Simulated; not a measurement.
# C12H (charge +1): geometry relaxation (part 1 of 3)

System: C12H (defect cell, 13 atoms in the cell, total charge +1).
Method: DFT PBE, scalar-relativistic, plane waves, PAW, PAW set soft_1, no spin polarisation.

The structure derives from an entry of the Crystallography Open Database.

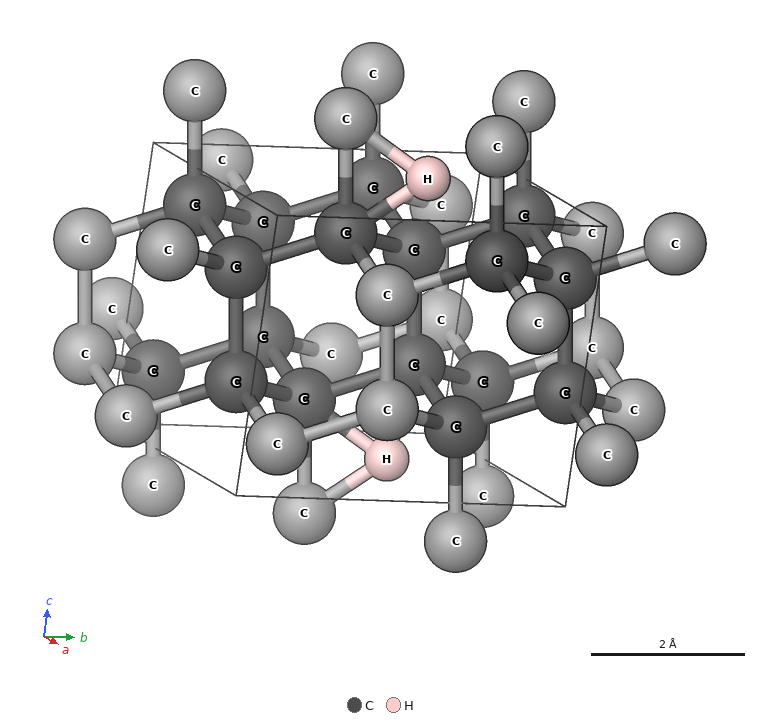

The input geometry (ball-and-stick view of the cell of the calculation, seen slightly off an axis; neighbours outside the cell are drawn fainter). Near neighbours in the crystal (not all of them lie inside the picture): C has 4 C at 1.55 Å; C has 4 C at 1.55 Å and 1 H at 1.34 Å; H has 3 C at 1.34 Å.

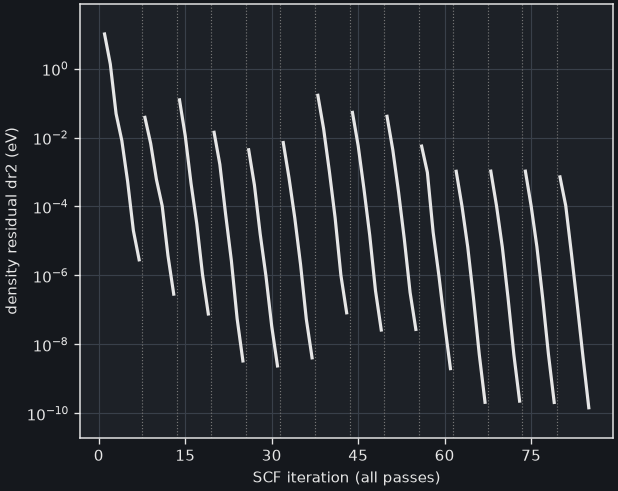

Convergence of the self-consistent field: density residual dr2 against the SCF iteration. The dotted lines part the SCF passes of the relaxation: geometry steps, rejected trials and re-solves on a re-selected basis. The 14 passes take 6 to 7 iterations each, 85 in all.

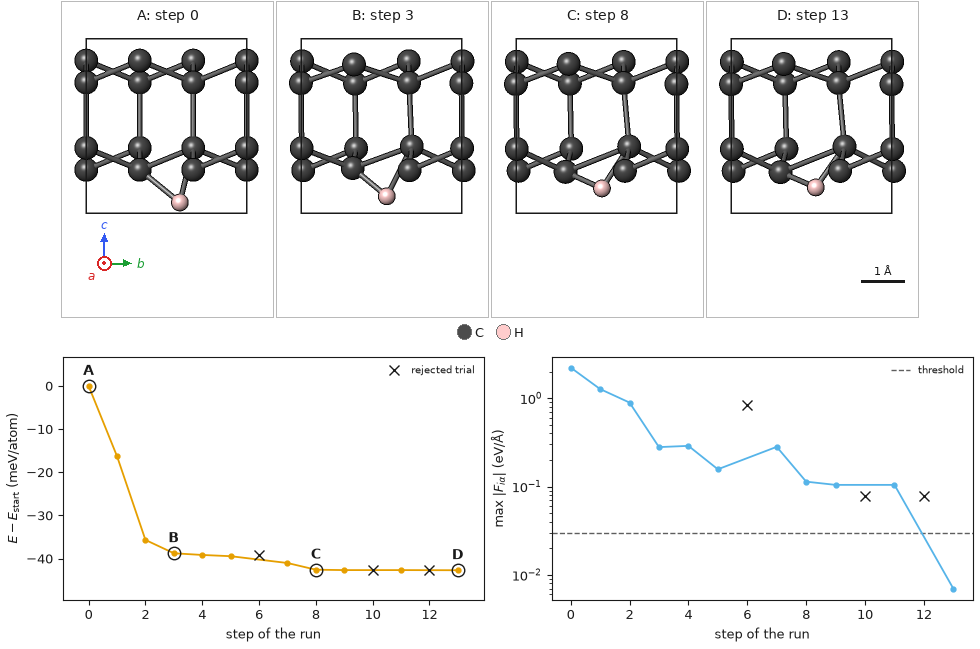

Frames of the relaxation (ball-and-stick view of the cell of the calculation, along the a axis) above the curves, on which the letters mark them (the first geometry is step 0 here and step 1 in the log).

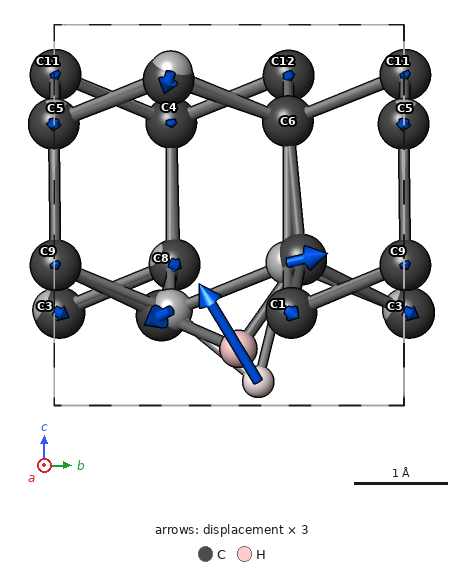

Start (faint) and end (solid) with the displacements as blue arrows, magnified 3 times (ball-and-stick view of the cell of the calculation, along the a axis). After 13 geometry steps the energy has fallen by 42.7 meV per atom. The largest force component goes from 2.2 to 0.007 eV/Å. The line search rejected the trial steps at points 6, 10, 12 (counted from 0) and went back. H13 moves most: 0.43 Å. Largest moves by element: H 0.43 Å, C 0.16 Å. The cell stays as it was. Among the contacts that change: C2–C7 1.547 → 1.842 Å, C10–H13 1.339 → 1.581 Å, C2–H13 1.339 → 1.163 Å, C7–H13 1.339 → 1.189 Å. Among the angles that change: C2–H13–C7 70.5° → 103.1°, C6–C7–H13 164.2° → 138.5°, C9–C2–H13 125.3° → 108.5°. (Atoms are counted from 1 in the order of the input.)

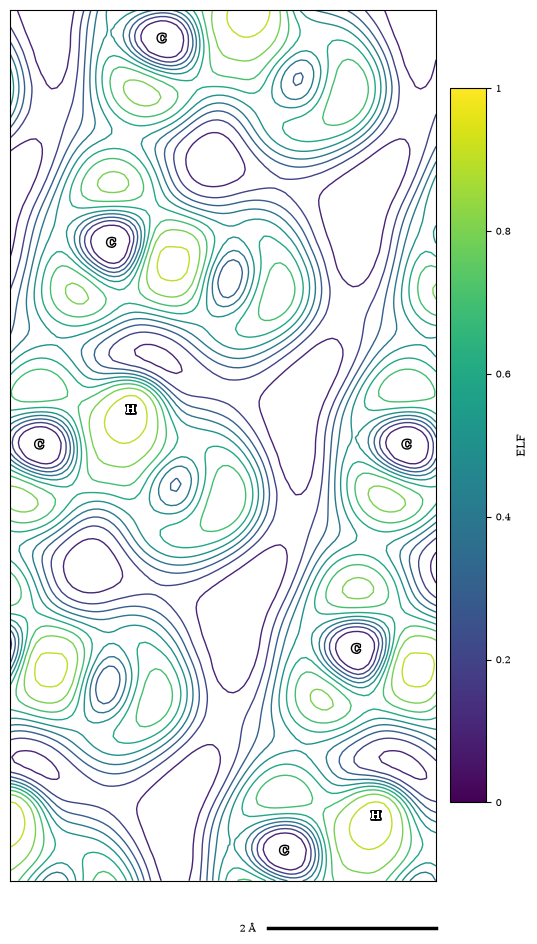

ELF on the (101) plane of the calculation cell. Atoms in the plane: C and H. Core electrons are frozen (PAW), so the fields are smoothed inside the atomic spheres.

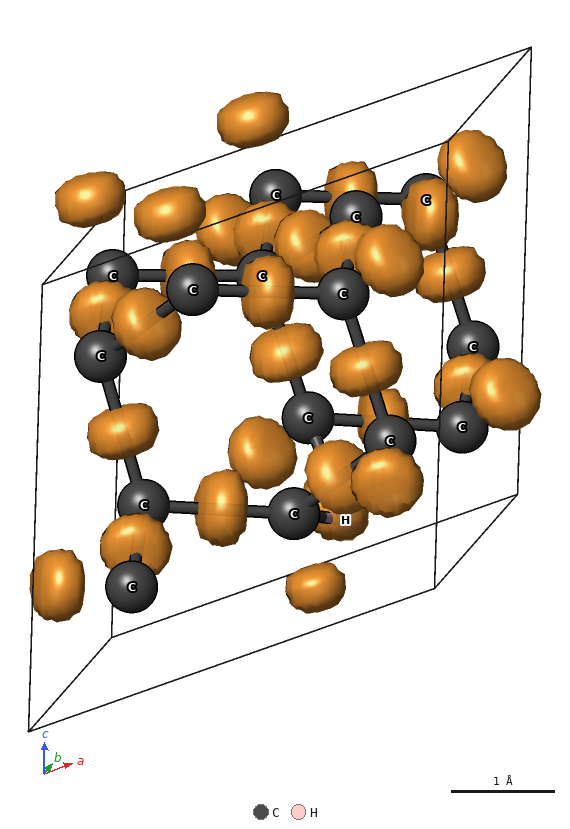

Isosurface of the electron localisation function at 0.85 (orange), seen slightly off an axis. Only the valence region is drawn (cores and ρ < 0.01 e/Å³ removed). Sticks mark near contacts. The outline is the calculation cell. C–C (1.51 Å): the ELF peaks at about 0.95 between the atoms (a shared electron pair).

These pictures come from the run below.

Input file
```yaml
crystal:
  lattice:
    - [-3.5715485858, -1.7857742929, -1.7857742929]
    - [-1.7857742929, -3.5715485858, 1.7857742929]
    - [-3.5715485858, 1.7857742929, 1.7857742929]
  atoms:
    - { symbol: C, position: [0.9166666667, 0.6666666667, 0.25] }
    - { symbol: C, position: [0.5833333333, 0.3333333333, 0.25] }
    - { symbol: C, position: [0.25, 0.0, 0.25] }
    - { symbol: C, position: [0.0833333333, 0.3333333333, 0.75] }
    - { symbol: C, position: [0.75, 0.0, 0.75] }
    - { symbol: C, position: [0.4166666667, 0.6666666667, 0.75] }
    - { symbol: C, position: [0.5416666667, 0.6666666667, 0.375] }
    - { symbol: C, position: [0.2083333333, 0.3333333333, 0.375] }
    - { symbol: C, position: [0.875, 0.0, 0.375] }
    - { symbol: C, position: [0.7083333333, 0.3333333333, 0.875] }
    - { symbol: C, position: [0.375, 0.0, 0.875] }
    - { symbol: C, position: [0.0416666667, 0.6666666667, 0.875] }
    - { symbol: H, position: [0.6458333333, 0.5833333333, 0.0625] }
total_charge: 1
basis:
  ecutwfc: 420
kpoints:
  mp_grid: { grid: [6, 6, 6] }
hamiltonian:
  xc: pbe
  pseudopotentials: { kind: paw, paw: { folder: soft_1 } }
scf:
  occupations: { method: gaussian, width: 0.05 }
output:
  forces: true
  stress: true
  eigenvalues: true
  write_density: true
  write_potential: true
  elf: true
  volumetric_format: npy
relax:
  adjacent_minimum: "off"
  f_tol: 0.03
  max_steps: 40
```

Launched with:
```bash
dft run input.yaml --threads 4 --pin off --max-ram 8192MiB --backend cpu --events-out ev --progress --plain --runs-dir out
```

The program's output
```
Warning: output.stress: scf.convergence.dr2_threshold = 1e-7 eV (the SCF's general default) is looser than the 1.3e-9 eV advised for a printed stress (1e-10 eV for each atom of the cell: 13). What an SCF threshold leaves in a stress goes as its square root, and in the free energy as the threshold itself, and one threshold admits the most on a small cell: of the crystals measured, under no hybrid functional and no lock of the moments, on runs that ended without the residual-converged pass, on stresses that held no estimate of that error, the worst erred by over 100 MPa in a component at 1e-7 eV an atom and by under 5 at 1e-10. Every solve of this run answers to scf.convergence.dr2_threshold, and the tensor of one is reported: a single SCF on the reported geometry and on this run's grids (its basis.xc_grid and basis.ecutrho_ratio typed), with scf.convergence.dr2_threshold at 1.3e-9 eV or tighter, prints it and tightens no other solve. Else set scf.convergence.dr2_threshold to 1.3e-9 eV or tighter. The threshold is an SCF's pass mark: one that does not reach it within its budget of iterations ends unconverged, or closes short of it on a stop that the run arms, and scf.convergence.dr2_threshold's page says what that costs each kind of run
Engine: dft, aarch64-unknown-linux-gnu
Pseudopotentials: kind: paw
Pseudopotential: C, paw, valence charge 4, recommended cutoff 420 eV (normal), [file]
Pseudopotential: H, paw, valence charge 1, recommended cutoff 420 eV (normal), [file]
Functional definition: PBE
  parameter kappa = 0.804
  parameter beta = 0.06672455060314922
  exchange = pbe_x(kappa = kappa, mu = beta*pi^2/3)
  correlation = pbe_c(beta = beta)
Crystal: 13 atoms, lattice volume = 68.338 Å³
Basis set: ecut = 420 eV, 1341 PW (Γ), exchange–correlation on 60×60×60 points (8 copies of the dense FFT grid, shifted against one another)
Bands: 37, of which v1, the nominal top of the filled ones, is band 24 counted from 1 (23 counted from 0)
Symmetry: 1 space group operations
Space group: P1 (ITA 1), of the structure as read, at distance tolerance 4.1e-5 Å
k-points: 112 of 216 (time reversal used)
Non-local potential: C, projectors of the file, l = 0: 2, l = 1: 2, l = 2: 1
Non-local potential: H, projectors of the file, l = 0: 2, l = 1: 1
PAW form: soft (Blöchl's): semilocal exchange-correlation on the pseudo side does not see the compensation charge
PAW one-centre angular grid: C, 110 points (default); XC on 64 Gauss nodes
PAW one-centre angular grid: H, 110 points (default); XC on 64 Gauss nodes
Initial density: superposition of atomic densities (chi_scale 0.1, normalization cell, long waves kept (reshape's long-wave potential 0.03 eV rms))
Initial wavefunctions: pseudopotential atomic-orbital guess
Functional: x = pbe(κ = 0.804, μ = 0.2195149727645171), c = pbe(β = 0.06672455060314922)
SCF iter   1: F=—  HF=-3038.958879 eV  |F-HF|=—  |Δ(HF+E_count)|=         —  Δρ=1.42e-1  dr2=1.01e1  ethr=3.10e-3  ⟨swp⟩=6.0  Hψ=17914  notcnv=0  defer=274
preconditioner: auto → none  [insulator: Δε(μ)=2.994 eV  Ē_g=17.108 eV  σ=0.050 eV  W_gap=1.00  n_scr=16 (ndim 8)  ℏωp=31.1 eV  f_vac=0.000  D(μ)=0.00/eV (n_scr^D=0)  ε∞_Penn≈4.3]
SCF iter   2: F=—  HF=-3035.560734 eV  |F-HF|=—  |Δ(HF+E_count)|=    3.40e0  Δρ=5.57e-2  dr2=1.35e0  ethr=3.10e-3  ⟨swp⟩=3.0  Hψ=9046  notcnv=0  defer=783
SCF iter   3: F=—  HF=-3035.233835 eV  |F-HF|=—  |Δ(HF+E_count)|=   3.27e-1  Δρ=9.06e-3  dr2=4.91e-2  ethr=2.81e-3  ⟨swp⟩=2.8  Hψ=6534  notcnv=0  defer=783
SCF iter   4: F=—  HF=-3035.226213 eV  |F-HF|=—  |Δ(HF+E_count)|=   7.62e-3  Δρ=3.77e-3  dr2=8.12e-3  ethr=1.02e-4  ⟨swp⟩=2.9  Hψ=6694  notcnv=0  defer=783
SCF iter   5: F=—  HF=-3035.225141 eV  |F-HF|=—  |Δ(HF+E_count)|=   1.07e-3  Δρ=1.08e-3  dr2=5.38e-4  ethr=1.69e-5  ⟨swp⟩=2.2  Hψ=5892  notcnv=0  defer=781
SCF iter   6: F=—  HF=-3035.225125 eV  |F-HF|=—  |Δ(HF+E_count)|=   1.58e-5  Δρ=2.10e-4  dr2=2.01e-5  ethr=4.69e-8  ⟨swp⟩=17.5  Hψ=40153  notcnv=0
SCF iter   7: F=-3035.225134 eV  HF=-3035.225133 eV  |F-HF|=6.89e-7  |Δ(HF+E_count)|=   7.94e-6  Δρ=8.21e-5  dr2=2.84e-6  ethr=4.18e-8  ⟨swp⟩=12.4  Hψ=30277  notcnv=0
SCF 1 converged in 7 iterations: F = -3035.225134 eV  dr2 = 2.84e-6
  Residual-converged pass: ⟨swp⟩=1.0  Hψ=4593  notcnv=0  max |occ|·‖R‖ = 7.0e-9 eV (tolerance 1.0e-8 eV)  dr2=2.84e-6  dr2_onsite=5.57e-8  max |Δocc| = 9.0e-182
  greatest PAW one-centre occupation: 0.645 electrons in one spin orbital (limit 2), on the C atom at site 1 (counted from 0), in its partial waves of l = 0
relax step   1: F+E_penalty+E_count = -3035.22513396 eV  Δ(F+E_penalty+E_count) = +0.000e0 eV  max|allowed force component| = 2.227e0 eV/Å  Δτ_max = 0.0000 Å  (7 SCF iters, dr2 threshold 2.25e-5 eV, accepted)
Initial density: handed on by an earlier stage of this run
Initial wavefunctions: those handed on with the density
iter 1 solved again at ethr=8.15e-5 eV; its pass at ethr=3.10e-3 eV (dr2=3.91e-2 eV) is discarded
SCF iter   1: F=—  HF=-3035.448064 eV  |F-HF|=—  |Δ(HF+E_count)|=         —  Δρ=7.48e-3  dr2=3.85e-2  ethr=8.15e-5  ⟨swp⟩=2.0  Hψ=12257  notcnv=0  defer=780
preconditioner: auto → none  [insulator: Δε(μ)=2.330 eV  Ē_g=16.968 eV  σ=0.050 eV  W_gap=1.00  n_scr=16 (ndim 8)  ℏωp=31.1 eV  f_vac=0.000  D(μ)=0.00/eV (n_scr^D=0)  ε∞_Penn≈4.4]
SCF iter   2: F=—  HF=-3035.438332 eV  |F-HF|=—  |Δ(HF+E_count)|=   9.73e-3  Δρ=3.10e-3  dr2=6.75e-3  ethr=8.01e-5  ⟨swp⟩=2.8  Hψ=6451  notcnv=0  defer=780
SCF iter   3: F=—  HF=-3035.436715 eV  |F-HF|=—  |Δ(HF+E_count)|=   1.62e-3  Δρ=1.52e-3  dr2=6.08e-4  ethr=1.41e-5  ⟨swp⟩=2.0  Hψ=5598  notcnv=0  defer=780
SCF iter   4: F=—  HF=-3035.436748 eV  |F-HF|=—  |Δ(HF+E_count)|=   3.27e-5  Δρ=4.43e-4  dr2=1.04e-4  ethr=1.27e-6  ⟨swp⟩=2.5  Hψ=5901  notcnv=0  defer=780
SCF iter   5: F=—  HF=-3035.436733 eV  |F-HF|=—  |Δ(HF+E_count)|=   1.51e-5  Δρ=1.22e-4  dr2=3.76e-6  ethr=2.08e-7  ⟨swp⟩=16.8  Hψ=36165  notcnv=0
SCF iter   6: F=-3035.436734 eV  HF=-3035.436734 eV  |F-HF|=7.99e-9  |Δ(HF+E_count)|=   1.22e-6  Δρ=2.91e-5  dr2=2.87e-7  ethr=7.84e-9  ⟨swp⟩=10.9  Hψ=27165  notcnv=0
SCF 2 converged in 6 iterations: F = -3035.436734 eV  dr2 = 2.87e-7
  greatest PAW one-centre occupation: 0.644 electrons in one spin orbital (limit 2), on the C atom at site 1 (counted from 0), in its partial waves of l = 0
relax step   2: F+E_penalty+E_count = -3035.43673383 eV  Δ(F+E_penalty+E_count) = -2.116e-1 eV  max|allowed force component| = 1.272e0 eV/Å  Δτ_max = 0.0442 Å  (6 SCF iters, dr2 threshold 1.00e-4 eV, accepted)
iter 1 solved again at ethr=2.63e-4 eV; its pass at ethr=3.10e-3 eV (dr2=1.26e-1 eV) is discarded
SCF iter   1: F=—  HF=-3035.724027 eV  |F-HF|=—  |Δ(HF+E_count)|=         —  Δρ=1.59e-2  dr2=1.24e-1  ethr=2.63e-4  ⟨swp⟩=1.0  Hψ=16685  notcnv=0  defer=789
preconditioner: auto → none  [insulator: Δε(μ)=2.966 eV  Ē_g=16.982 eV  σ=0.050 eV  W_gap=1.00  n_scr=16 (ndim 8)  ℏωp=31.1 eV  f_vac=0.000  D(μ)=0.00/eV (n_scr^D=0)  ε∞_Penn≈4.4]
SCF iter   2: F=—  HF=-3035.689790 eV  |F-HF|=—  |Δ(HF+E_count)|=   3.42e-2  Δρ=5.95e-3  dr2=1.12e-2  ethr=2.58e-4  ⟨swp⟩=2.6  Hψ=5773  notcnv=0  defer=789
SCF iter   3: F=—  HF=-3035.688609 eV  |F-HF|=—  |Δ(HF+E_count)|=   1.18e-3  Δρ=1.35e-3  dr2=4.71e-4  ethr=2.33e-5  ⟨swp⟩=2.2  Hψ=6293  notcnv=0  defer=789
SCF iter   4: F=—  HF=-3035.688690 eV  |F-HF|=—  |Δ(HF+E_count)|=   8.17e-5  Δρ=3.26e-4  dr2=3.16e-5  ethr=9.82e-7  ⟨swp⟩=2.1  Hψ=5491  notcnv=0  defer=789
iter 5 did not close the SCF: its close was put off for the readings that it lacked (scf_convergence_deferred on its scf_iter line)
SCF iter   5: F=-3035.688702 eV  HF=-3035.688702 eV  |F-HF|=1.98e-7  |Δ(HF+E_count)|=   1.18e-5  Δρ=5.56e-5  dr2=1.05e-6  ethr=6.58e-8  ⟨swp⟩=2.0  Hψ=5942  notcnv=0  defer=789
SCF iter   6: F=-3035.688703 eV  HF=-3035.688703 eV  |F-HF|=3.65e-10  |Δ(HF+E_count)|=   4.90e-7  Δρ=1.35e-5  dr2=7.62e-8  ethr=2.19e-9  ⟨swp⟩=15.4  Hψ=31438  notcnv=0
SCF 3 converged in 6 iterations: F = -3035.688703 eV  dr2 = 7.62e-8
  greatest PAW one-centre occupation: 0.648 electrons in one spin orbital (limit 2), on the C atom at site 1 (counted from 0), in its partial waves of l = 0
relax step   3: F+E_penalty+E_count = -3035.68870273 eV  Δ(F+E_penalty+E_count) = -2.520e-1 eV  max|allowed force component| = 8.935e-1 eV/Å  Δτ_max = 0.1603 Å  (6 SCF iters, dr2 threshold 1.00e-4 eV, accepted)
SCF iter   1: F=—  HF=-3035.733061 eV  |F-HF|=—  |Δ(HF+E_count)|=         —  Δρ=6.17e-3  dr2=1.42e-2  ethr=3.15e-4  ⟨swp⟩=3.0  Hψ=9979  notcnv=0  defer=779
preconditioner: auto → none  [insulator: Δε(μ)=2.992 eV  Ē_g=16.986 eV  σ=0.050 eV  W_gap=1.00  n_scr=16 (ndim 8)  ℏωp=31.1 eV  f_vac=0.000  D(μ)=0.00/eV (n_scr^D=0)  ε∞_Penn≈4.4]
SCF iter   2: F=—  HF=-3035.729059 eV  |F-HF|=—  |Δ(HF+E_count)|=   4.00e-3  Δρ=2.44e-3  dr2=1.67e-3  ethr=2.96e-5  ⟨swp⟩=2.2  Hψ=7172  notcnv=0  defer=776
SCF iter   3: F=—  HF=-3035.728843 eV  |F-HF|=—  |Δ(HF+E_count)|=   2.15e-4  Δρ=4.62e-4  dr2=5.98e-5  ethr=3.47e-6  ⟨swp⟩=2.4  Hψ=5977  notcnv=0  defer=776
SCF iter   4: F=—  HF=-3035.728847 eV  |F-HF|=—  |Δ(HF+E_count)|=   3.82e-6  Δρ=1.04e-4  dr2=2.68e-6  ethr=1.25e-7  ⟨swp⟩=2.0  Hψ=5337  notcnv=0  defer=776
iter 5 did not close the SCF: its close was put off for the readings that it lacked (scf_convergence_deferred on its scf_iter line)
SCF iter   5: F=-3035.728849 eV  HF=-3035.728849 eV  |F-HF|=3.46e-8  |Δ(HF+E_count)|=   1.28e-6  Δρ=1.48e-5  dr2=5.55e-8  ethr=5.57e-9  ⟨swp⟩=2.0  Hψ=5956  notcnv=0  defer=776
SCF iter   6: F=-3035.728849 eV  HF=-3035.728849 eV  |F-HF|=4.21e-10  |Δ(HF+E_count)|=   4.12e-8  Δρ=2.64e-6  dr2=3.31e-9  ethr=1.16e-10  ⟨swp⟩=13.2  Hψ=29003  notcnv=0
SCF 4 converged in 6 iterations: F = -3035.728849 eV  dr2 = 3.31e-9
  greatest PAW one-centre occupation: 0.651 electrons in one spin orbital (limit 2), on the C atom at site 1 (counted from 0), in its partial waves of l = 0
relax step   4: F+E_penalty+E_count = -3035.72884856 eV  Δ(F+E_penalty+E_count) = -4.015e-2 eV  max|allowed force component| = 2.799e-1 eV/Å  Δτ_max = 0.0542 Å  (6 SCF iters, dr2 threshold 1.00e-4 eV, accepted)
```

The PBE relaxation behind this (13 atoms in its input) took 3.7 min on 4 threads of Arm Neoverse N1, with a peak memory of 0.51 GiB. The host was shared, so the time is rough. The program was a development build.
